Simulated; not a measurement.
# MgO: band edges and thermopower

MgO (space group P6̄m2, No. 187), with a = 2.909 Å and c = 2.657 Å. The bands were computed in the unnamed code with PBEsol on 18 × 18 × 18 k-points. The Boltzmann equation is solved for rigid bands with a constant relaxation time τ. The cell was relaxed with the same functional.

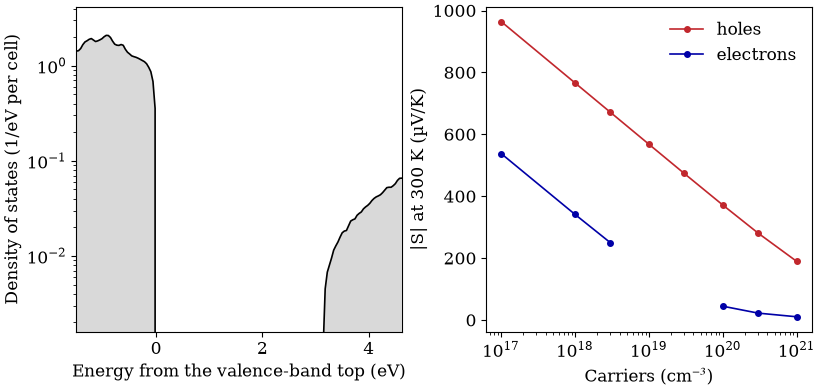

The computed gap is 3.14 eV; gaps from PBEsol are as a rule too small. Within 0.3 eV of the edges of the gap the cell has 0.27 states below and 0.0027 above, both spins counted. Where an edge holds more states, the same number of carriers leaves the Fermi level further out of the band, so |S| is larger for holes: 371 against 44 µV/K for electrons at 10²⁰ cm⁻³. Points that the mesh of k-points doesn't resolve are missing. MgO normally takes another structure (Fm3̄m).

Measured cost of this study's runs, whether or not they are used above (unnamed code, PBEsol, MgO, 2 atoms, cutoff 420 eV), all on 1 × NVIDIA GB200 (shared by up to 2 runs) with 16 threads of Arm Neoverse V2, shared host:

| run | k-mesh | dense mesh | runs | wall time |
| --- | --- | --- | --- | --- |
| SCF | 9×9×6 | – | 1 | 1.1 s |
| cell relaxation | 9×9×8 | – | 2 | 2 to 3.9 s each |
| SCF, dense-mesh levels and bands, from a saved state | 9×9×8 | 18×18×18 | 1 | 1.6 s |
| SCF and states at listed k-points, from a saved state | 9×9×8 | – | 1 | 1 s |

Each time is that of one step. Some steps read the files of earlier runs, which need not all be listed here.
